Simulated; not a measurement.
# Two ways to exchange couplings in Tl₂NiF₄

Tl₂NiF₄ in the tetragonal space group I4/mmm, a = 4.052 Å and c = 13.887 Å. Both sets of couplings belong to the same antiferromagnetic state, computed with PBEsol+U (a plane-wave cutoff of 420 eV and 8 × 8 × 4 k-points for the magnetic cell of 14 atoms), with U = 6 eV on Ni d. One comes from small turns of the moments, whose directions were held while everything else could respond; the other from the magnetic force theorem: the moments turn rigidly by small angles and nothing else responds. Energies follow E = −Σ J(ij) e(i)·e(j) with each pair counted twice, so J > 0 favours parallel moments.

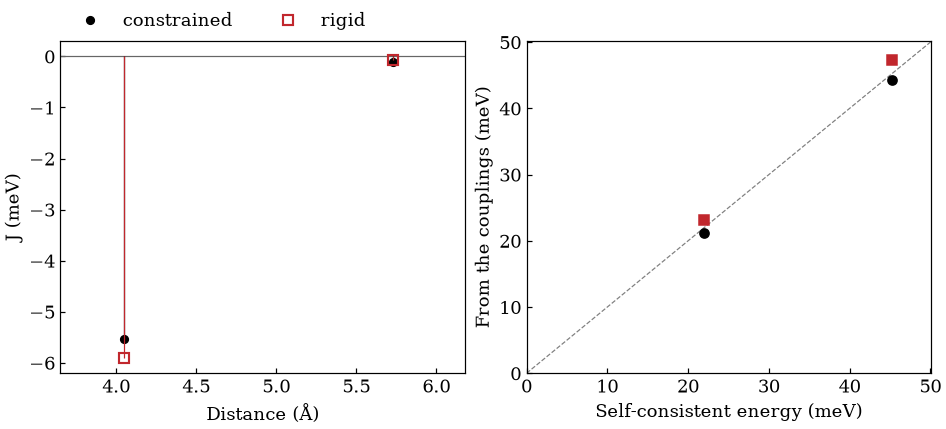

At 4.05 Å, where coupling is strongest, J is −5.54 meV with constrained and −5.91 meV with rigid moments. The second plot sets the energies of two other collinear orders, as the couplings predict them, against self-consistent runs (all per magnetic atom and from this state). The constrained set is off by 0.97 meV at most, the rigid one by 1.98 meV, and the constrained set is closer for every order. Rigid moments are the cheaper approximation; they can miss the size of a coupling and at times its sign. This is the order of the calculation; it isn't set against experiment here. The cell is a computed one from the Materials Project, not a measured one.

Run times and hardware (PBEsol+U, spin-polarised, Tl2NiF4, cutoff 420 eV), all on 4 threads of Intel Xeon Platinum 8488C (Sapphire Rapids), shared host:

| run | atoms | k-mesh | runs | wall time |
| --- | --- | --- | --- | --- |
| SCF | 7 | 8×8×8 | 1 | 20 s |
| SCF | 14 | 8×4×8 | 1 | 24 s |
| SCF, exchange couplings and bands, from a saved state | 14 | 8×8×4 | 2 | 2.1 to 18 min each |

Each time is that of one step. Some steps read the files of earlier runs, which need not all be listed here.
